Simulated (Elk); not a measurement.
# TlBr: what the settings do to the optical spectrum, part 2 of 2

Settings are changed, step by step, from a base run on TlBr.

Elk 11.2.3 (patched build); DFT, LDA, all-electron APW+lo, Dirac cores, scalar-relativistic bands, independent-particle optical response without local fields.

So far. Step 8 (Ground state with TB-mBJ): With TB-mBJ the gap on the mesh is 2.79 eV, against 1.67 eV in the first ground state. Step 9 (Functional TB-mBJ): ε∞ goes from 6.95 to 4.94 and the main peak goes from 4.70 to 5.29 eV, at 3.8 times the base run's time with the bands' step included (this step alone took 3.2 s, against 4.2 s).

### Step 10. RPA with local fields, TB-mBJ

This step: DFT, mBJ, all-electron APW+lo, Dirac cores, scalar-relativistic bands, RPA, optical limit (Elk 11.2.3 (patched build)).

File elk.in:

```
tasks
  320

fxctype
  1

gmaxrf
  2.0

optcomp
  1 1

xctype
  100 208 12

metagga
  .true.

nempty
  12

lorbcnd
  .true.

rgkmax
  7.0

swidth
  0.0055124

wplot
  400 100 0
  0.0 0.58799

sppath
  './'

avec
  7.521109976011 0.000000000000 0.000000000000
  0.000000000000 7.521109976011 0.000000000000
  0.000000000000 0.000000000000 7.521109976011

atoms
  2
  'Tl.in'
  1
  0.000000000000 0.000000000000 0.000000000000   0.000 0.000 0.000
  'Br.in'
  1
  0.500000000000 0.500000000000 0.500000000000   0.000 0.000 0.000

ngridk
  8 8 8
```

Started as:

```console
$ OMP_NUM_THREADS=4 elk
```

Numbers of over 12 decimals in the logs are rounded to 6 here.

Log:

```text
┌─────────────────────────────────┐
│ Elk code version 11.2.3 started │
└─────────────────────────────────┘

Info(readinput): parameters set by metagga option
 lmaxi : 2
 gmaxvr :    16.00000000
 nrmtscf :    3.000000000
 msmgmt : 4
 epspot :    1000000.000
 epsengy :   0.1000000000E-05
 rminall :   0.1000000000E-04

┌────────────────────┐
│ Current task : 320 │
└────────────────────┘

Info(tddftlr):
 Dielectric tensor written to EPSILON_TDDFT_ij.OUT
 Inverse written to EPSINV_TDDFT_ij.OUT
 Macroscopic part written to EPSM_TDDFT_ij.OUT
 for components
  i = 1, j = 1

 Faraday angle parameters Δδ and Δβ written to FARADAY.OUT
 MOKE Kerr angle written to KERR_TDDFT.OUT
 Magnetic linear dichroism (MLD) spectrum written to MLD.OUT

 Note that the q-vector is zero and therefore the head of the
 tensor is a 3 × 3 matrix and the wings are 3 × ngrf matrices

┌──────────────────┐
│ Elk code stopped │
└──────────────────┘
```

The job ended after 25 min (4 threads of Intel Xeon at 2.50GHz (Skylake/Cascade Lake), shared host; peak memory 0.18 GiB; 61 min of CPU time).

Numbers from this step:

- electronic dielectric constant ε∞, mean over x, y and z (by symmetry where fewer were run): 4.173
- main peak of Im epsilon, first axis: 5.310 eV

TB-mBJ gaps from this build of Elk lie 0.1 to 0.25 eV off published all-electron values in test cases.

The runs together. Table of Im ε by photon energy; read off at these points:

| photon energy (eV) | functional TB-mBJ | RPA with local fields, TB-mBJ |
| --- | --- | --- |
| 0.0 | 0 | - |
| 1.0 | 0.0355 | 0.0282 |
| 2.0 | 0.0988 | 0.0793 |
| 3.0 | 0.380 | 0.316 |
| 4.0 | 2.94 | 2.45 |
| 5.0 | 6.08 | 4.38 |
| 5.3 | 10.7 | 8.08 |
| 5.6 | 10.1 | 7.55 |
| 6.0 | 8.56 | 6.66 |
| 7.0 | 4.94 | 4.04 |
| 8.0 | 3.47 | 2.89 |
| 9.0 | 2.37 | 1.86 |
| 10.0 | 2.30 | 1.49 |
| 10.2 | 3.21 | 1.84 |
| 11.0 | 1.91 | 2.09 |
| 12.0 | 1.30 | 1.42 |
| 13.0 | 1.17 | 0.697 |
| 13.8 | 1.92 | 0.924 |
| 14.0 | 1.68 | 1.12 |
| 15.0 | 1.54 | 1.37 |

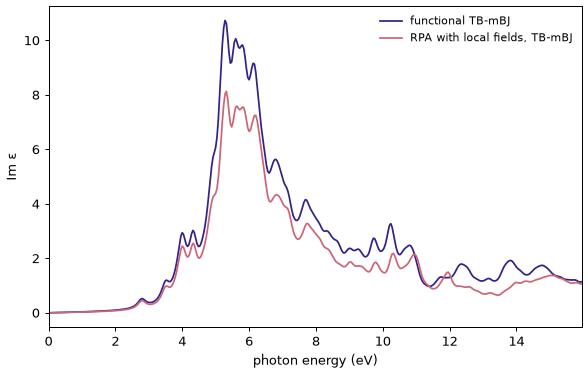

Im ε, plotted against photon energy.

Against “functional TB-mBJ”: ε∞ goes from 4.94 to 4.17 and the main peak goes from 5.29 to 5.31 eV, at 7.0 times that run's time with the bands' step included (this step alone took 25 min, against 3.2 s).

### Step 11. Bootstrap kernel, TB-mBJ

This step: DFT, mBJ, all-electron APW+lo, Dirac cores, scalar-relativistic bands, linear-response TDDFT with the bootstrap kernel, optical limit (Elk 11.2.3 (patched build)).

Changes to elk.in since step 10:

```diff
@@ -4,3 +4,3 @@
 fxctype
-  1
+  210
```

Started as:

```console
$ OMP_NUM_THREADS=4 elk
```

Log:

```text
┌─────────────────────────────────┐
│ Elk code version 11.2.3 started │
└─────────────────────────────────┘

Info(readinput): parameters set by metagga option
 lmaxi : 2
 gmaxvr :    16.00000000
 nrmtscf :    3.000000000
 msmgmt : 4
 epspot :    1000000.000
 epsengy :   0.1000000000E-05
 rminall :   0.1000000000E-04

┌────────────────────┐
│ Current task : 320 │
└────────────────────┘
Info(tddftlr): done 10 bootstrap iterations
 head of matrix v⁻¹⸍² f_xc v⁻¹⸍² :   0.1655437714
  multiplied by -4π gives α :   -2.080284385

Info(tddftlr):
 Dielectric tensor written to EPSILON_TDDFT_ij.OUT
 Inverse written to EPSINV_TDDFT_ij.OUT
 Macroscopic part written to EPSM_TDDFT_ij.OUT
 for components
  i = 1, j = 1

 Faraday angle parameters Δδ and Δβ written to FARADAY.OUT
 MOKE Kerr angle written to KERR_TDDFT.OUT
 Magnetic linear dichroism (MLD) spectrum written to MLD.OUT

 Note that the q-vector is zero and therefore the head of the
 tensor is a 3 × 3 matrix and the wings are 3 × ngrf matrices

┌──────────────────┐
│ Elk code stopped │
└──────────────────┘
```

The job ended after 20 min (4 threads; peak memory 0.19 GiB).

This step gave:

| Property | Result |
| --- | --- |
| electronic dielectric constant ε∞, mean over x, y and z (by symmetry where fewer were run) | 4.693 |
| main peak of Im epsilon, first axis | 5.206 eV |

TB-mBJ gaps from this build of Elk lie 0.1 to 0.25 eV off published all-electron values in test cases.

The runs together. Im ε against photon energy; read off at these points:

| photon energy (eV) | RPA with local fields, TB-mBJ | bootstrap kernel, TB-mBJ |
| --- | --- | --- |
| 1.0 | 0.0282 | 0.0387 |
| 2.0 | 0.0793 | 0.113 |
| 3.0 | 0.316 | 0.484 |
| 4.0 | 2.45 | 4.15 |
| 5.0 | 4.38 | 8.01 |
| 5.2 | 7.03 | 11.6 |
| 5.3 | 8.08 | 10.5 |
| 5.6 | 7.55 | 8.53 |
| 6.0 | 6.66 | 6.31 |
| 7.0 | 4.04 | 3.49 |
| 8.0 | 2.89 | 2.55 |
| 9.0 | 1.86 | 1.78 |
| 10.0 | 1.49 | 1.47 |
| 10.3 | 2.17 | 2.14 |
| 11.0 | 2.09 | 1.88 |
| 12.0 | 1.42 | 1.29 |
| 13.0 | 0.697 | 0.686 |
| 14.0 | 1.12 | 1.16 |
| 15.0 | 1.37 | 1.37 |

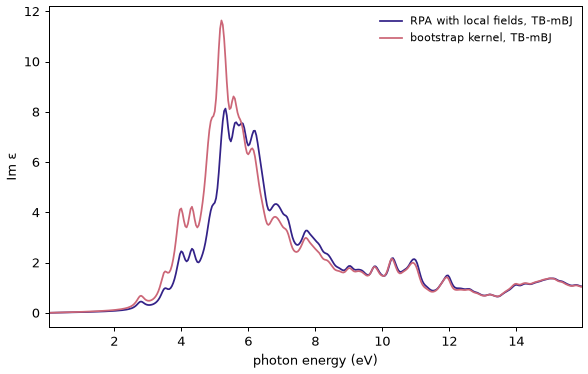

Im ε against photon energy.

Against “RPA with local fields, TB-mBJ”: ε∞ goes from 4.17 to 4.69 and the main peak goes from 5.31 to 5.21 eV, at about the same cost with the bands' step included (this step alone took 20 min, against 25 min).

### Step 12. Ground state with TB-mBJ and spin-orbit coupling

This step: DFT, mBJ, all-electron APW+lo, Dirac cores, scalar-relativistic bands with second-variational spin-orbit coupling, ground state (Elk 11.2.3 (patched build)).

Changes to elk.in since step 11:

```diff
@@ -1,12 +1,4 @@
 tasks
-  320
-
-fxctype
-  210
-
-gmaxrf
-  2.0
-
-optcomp
-  1 1
+  1
+  120
 
@@ -27,8 +19,16 @@
 
+spinorb
+  .true.
+
+cmagz
+  .true.
+
 swidth
-  0.0055124
+  0.0018375
 
-wplot
-  400 100 0
-  0.0 0.58799
+maxscl
+  100
+
+epsengy
+  1e-05
```

Started as:

```console
$ OMP_NUM_THREADS=4 elk
```

Log:

```text
 : 2 (Br)
   atom 1                    :   0.9319298764E-23
 total in muffin-tins        :   0.2674680842E-21
 total moment                :   0.2674301238E-21

Tran-Blaha '09 constant c :    1.277126681

RMS change in Kohn-Sham potential (target) :    1.227848180     (   1000000.000    )
Absolute change in total energy (target)   :   0.4776735645E-02 (  0.1000000000E-04)

[... 18 loops left out ...]

┌──────────────────┐
│ Loop number : 21 │
└──────────────────┘

Energies :
 Fermi                       :     0.138770
[...]
total in muffin-tins        :    112.9783581
 total calculated charge     :    116.0000100
 total charge                :    116.0000000
 error                       :   0.9962721407E-05

Moments :
 interstitial                :  -0.9298572175E-26
 muffin-tins
  species : 1 (Tl)
   atom 1                    :   0.2560564037E-21
  species : 2 (Br)
   atom 1                    :   0.8834620917E-23
 total in muffin-tins        :   0.2648910246E-21
 total moment                :   0.2648817261E-21

Tran-Blaha '09 constant c :    1.277706893

┌──────────────────────────────┐
│ Self-consistent loop stopped │
└──────────────────────────────┘

Wrote STATE.OUT
[key lines of the parts left out:]
total energy                :     -22420.575096062
```

Elapsed: 15 min, on 4 threads; peak memory 0.69 GiB.

This step gave:

| Property | Result |
| --- | --- |
| Fermi energy | 3.776 eV |
| gap on the k-mesh | 2.354 eV |
| direct gap on the mesh | 2.725 eV |
| total moment | 2.65e-22 μB |

With TB-mBJ and spin-orbit coupling the gap on the mesh is 2.35 eV, against 1.67 eV in the first ground state.

### Step 13. Spin-orbit coupling, TB-mBJ

Spin-orbit coupling splits p, d and f bands, most on heavy atoms, and doubles the states to solve for.

This step: DFT, mBJ, all-electron APW+lo, Dirac cores, scalar-relativistic bands with second-variational spin-orbit coupling, independent-particle optical response without local fields (Elk 11.2.3 (patched build)).

Changes to elk.in since step 12:

```diff
@@ -1,4 +1,6 @@
 tasks
-  1
-  120
+  121
+
+optcomp
+  1 1
 
@@ -26,9 +28,7 @@
 swidth
-  0.0018375
+  0.0055124
 
-maxscl
-  100
-
-epsengy
-  1e-05
+wplot
+  400 100 0
+  0.0 0.58799
```

Started as:

```console
$ OMP_NUM_THREADS=4 elk
```

Log:

```text
┌─────────────────────────────────┐
│ Elk code version 11.2.3 started │
└─────────────────────────────────┘

Info(readinput): parameters set by metagga option
 lmaxi : 2
 gmaxvr :    16.00000000
 nrmtscf :    3.000000000
 msmgmt : 4
 epspot :    1000000.000
 epsengy :   0.1000000000E-05
 rminall :   0.1000000000E-04

┌────────────────────┐
│ Current task : 121 │
└────────────────────┘

Warning(chksvso): spin-orbit splittings by the second variation are low [figures from our tests cut]: local-orbitals by j (lorbdm 7 and 8, zora) mend levels alone

Info(dielectric):
 dielectric tensor written to EPSILON_ij.OUT
 optical conductivity written to SIGMA_ij.OUT
 for components
  i = 1, j = 1

┌──────────────────┐
│ Elk code stopped │
└──────────────────┘
```

Wall time 6.7 s (4 threads); peak memory 0.06 GiB.

Numbers from this step:

* electronic dielectric constant ε∞, mean over x, y and z (by symmetry where fewer were run): 4.983
* main peak of Im epsilon, first axis: 5.150 eV

TB-mBJ gaps from this build of Elk lie 0.1 to 0.25 eV off published all-electron values in test cases.

The Im ε has structure finer than the step of the table below, so its rows give means over 1 eV, whole bins alone (the curve runs from 0 to 16.0 eV). Peaks (eV: height): functional TB-mBJ 5.3: 10.7; spin-orbit coupling, TB-mBJ 5.2: 10.3, 6.2: 8.66.

The runs together. Table of Im ε by photon energy; means over each step:

| photon energy (eV) | functional TB-mBJ | spin-orbit coupling, TB-mBJ |
| --- | --- | --- |
| 1 | 0.0364 | 0.0390 |
| 2 | 0.109 | 0.124 |
| 3 | 0.508 | 0.615 |
| 4 | 2.20 | 2.49 |
| 5 | 6.56 | 7.35 |
| 6 | 8.68 | 7.33 |
| 7 | 4.70 | 4.48 |
| 8 | 3.45 | 3.59 |
| 9 | 2.35 | 2.58 |
| 10 | 2.55 | 2.60 |
| 11 | 1.75 | 1.73 |
| 12 | 1.42 | 1.46 |
| 13 | 1.28 | 1.39 |
| 14 | 1.62 | 1.61 |
| 15 | 1.51 | 1.34 |

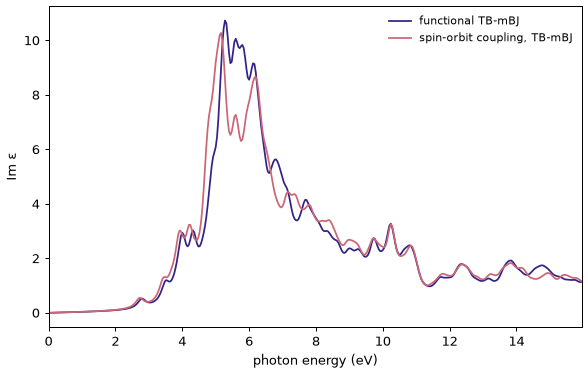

Im ε, plotted against photon energy.

Against “functional TB-mBJ”: ε∞ goes from 4.94 to 4.98 and the main peak goes from 5.29 to 5.15 eV, at 3.6 times that run's time with the bands' step included (this step alone took 6.7 s, against 3.2 s).

### Step 14. The ladder

Times include the step that made the bands; memory is that of the last step alone.

Times are for 4 threads of Intel Xeon at 2.50GHz (Skylake/Cascade Lake), shared host. The series side by side:

| no. | run | electronic dielectric constant ε∞, mean over x, y and z (by symmetry where fewer were run) | main peak of Im epsilon, first axis (eV) | time | memory (GiB) |
| --- | --- | --- | --- | --- | --- |
| 1 | independent particles | 6.953 | 4.699 | 65 s | 0.04 |
| 2 | RPA with local fields | 6.045 | 4.724 | 22 min | 0.12 |
| 3 | bootstrap kernel | 6.663 | 4.179 | 25 min | 0.13 |
| 4 | functional PBE | 6.494 | 4.834 | 35 s | 0.04 |
| 5 | functional TB-mBJ | 4.936 | 5.289 | 4.1 min | 0.06 |
| 6 | RPA with local fields, TB-mBJ | 4.173 | 5.310 | 29 min | 0.18 |
| 7 | bootstrap kernel, TB-mBJ | 4.693 | 5.206 | 24 min | 0.19 |
| 8 | spin-orbit coupling, TB-mBJ | 4.983 | 5.150 | 15 min | 0.06 |

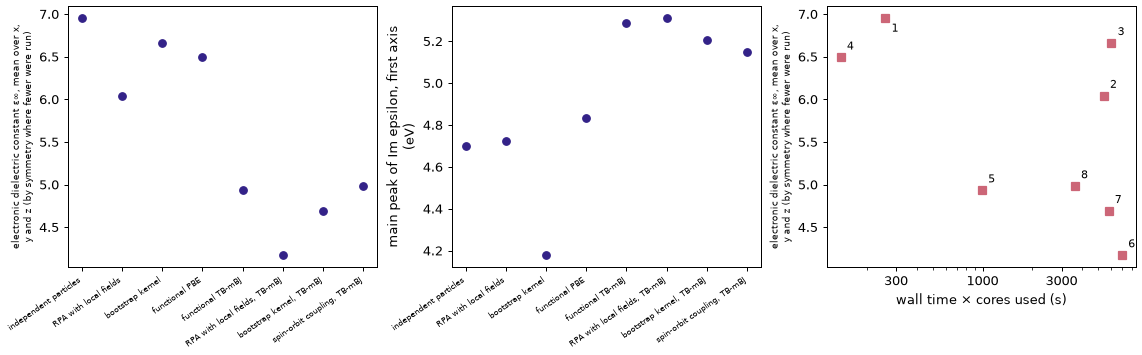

The series as plots; the last panel sets the first result against cost, with the runs numbered as in the table.

### Step 15. Summary of results

```json
{
 "electronic dielectric constant ε∞, mean over x, y and z (by symmetry where fewer were run) (independent particles)": "6.95",
 "main peak of Im epsilon, first axis": "4.70 eV"
}
```

In words: ε∞ moves most in “RPA with local fields, TB-mBJ” (-40 %), “bootstrap kernel, TB-mBJ, local fields included” (-32 %) and “functional TB-mBJ” (-29 %). It changes by under 1 % in “spin-orbit coupling, TB-mBJ, against functional TB-mBJ”. On the mesh the gap is 1.67 eV and the least direct gap 1.67 eV. With PBE the gap on the mesh is 1.86 eV, against 1.67 eV in the first ground state. With TB-mBJ the gap on the mesh is 2.79 eV, against 1.67 eV in the first ground state. With TB-mBJ and spin-orbit coupling the gap on the mesh is 2.35 eV, against 1.67 eV in the first ground state. Across the runs of step 14 the electronic dielectric constant ε∞, mean over x, y and z (by symmetry where fewer were run) runs from 4.17 (RPA with local fields, TB-mBJ) to 6.95 (independent particles), while the wall time spans a factor of 50. In the base spectrum excitons and phonon-assisted transitions are missing, and so are local fields; LDA gaps are as a rule too small, which pulls the onset down and ε∞ up, while the missing spin-orbit coupling works the other way with such heavy atoms. Long-range and bootstrap kernels model the attraction of electron and hole only roughly. Spin-orbit coupling is left out of the base run although heavy atoms are present. The sum runs over mesh points, so small or evenly spaced maxima can still be ripples of the mesh.

[Machine, clock and banner lines and Python warnings are left out of the logs.]

[Logs are printed without paths, hosts, clocks, repeated set-up lines and the standing remarks that a program may print on its own settings, such as how far it seeks lower states.]

[Hosts, paths, dates, database ids (printed as entryN), source tags and the programs' standing remarks are cut or masked in the printed files.]
